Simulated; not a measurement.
Run report: CBClF, single-point calculation

System: CBClF, multiplicity 2, SMILES FB=[C]Cl.
Method: UKS B3LYP-D4/def2-TZVPP.

The geometry is a minimum found at another level. The geometry comes from this level: PBE0-D4/def2-TZVP.

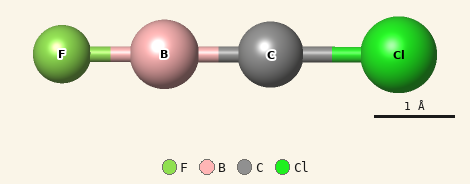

**Figure 1.** The structure as given in the input (ball-and-stick view, seen on its broad side).

Key numbers

```csv
quantity,value
outcome,converged
total energy,−16953.3867 eV
mean-field energy,−16953.2675 eV
dispersion energy,−0.1192 eV
⟨S²⟩,0.753
SCF solution under orbital rotations,stable
hardware,"2 threads of Arm Neoverse N1, 15 GiB of memory available, shared host"
wall time,40 s (CPU time 78 s)
peak memory,0.37 GiB
```

Input
```yaml
crystal:
  periodic: [false, false, false]
  atoms:
    - {symbol: F, position_ang: [0.054684, -0.147789, 2.037446]}
    - {symbol: B, position_ang: [0.020154, -0.054302, 0.749280]}
    - {symbol: C, position_ang: [-0.015592, 0.042380, -0.586942]}
    - {symbol: Cl, position_ang: [-0.059245, 0.159711, -2.199784]}
basis:
  gaussian: {orbitals: def2-TZVPP}
magnetization: {spin_polarized: true, initial_magnetization: 1}
hamiltonian: {xc: {name: B3LYP}, dispersion: d4}
```

Launched with:
```bash
dft run in.yaml --threads 2 --pin off --events-out ev --progress --plain --max-ram 4352MiB
```

Output
```
Functional definition: B3LYP
  name "B3LYP"
  cite "Stephens, Devlin, Chabalowski & Frisch, J. Phys. Chem. 98, 11623 (1994) doi:10.1021/j100096a001"
  cite "Becke, Phys. Rev. A 38, 3098 (1988) doi:10.1103/PhysRevA.38.3098"
  cite "Lee, Yang & Parr, Phys. Rev. B 37, 785 (1988) doi:10.1103/PhysRevB.37.785"
  cite "Vosko, Wilk & Nusair, Can. J. Phys. 58, 1200 (1980) doi:10.1139/p80-159"
  parameter a0 = 0.2
  parameter ax = 0.72
  parameter ac = 0.81
  exchange = (1 - a0 - ax)*slater_x + ax*b88_x + a0*exact_x
  correlation = (1 - ac)*vwn_rpa_c + ac*lyp_c
818 factors; their error is unknown
mean field evaluation 1: about -16945.6066 eV, gradient 4.1e1 eV
mean field evaluation 2: about -16936.1029 eV, gradient 5.8e1 eV
mean field evaluation 4: about -16953.1096 eV, gradient 5.6e0 eV
mean field evaluation 8: about -16953.2303 eV, gradient 1.6e-1 eV
mean field evaluation 16: about -16953.2673 eV, gradient 3.5e-4 eV
mean field evaluation 32: about -16953.2681 eV, gradient 5.3e-3 eV
mean field -16953.26729004 eV, -623.0210815715 hartree, gradient 1.5e-6 eV, S^2 0.752784; 4 other end points of the search recorded, 0 dependent functions left out
reference -16953.26750978 eV, -623.0210896468 hartree; 19, 18 occupied and 116, 117 virtual orbitals, 818 factors
Total energy: -16953.38674122 eV, -623.0254713216 hartree
```
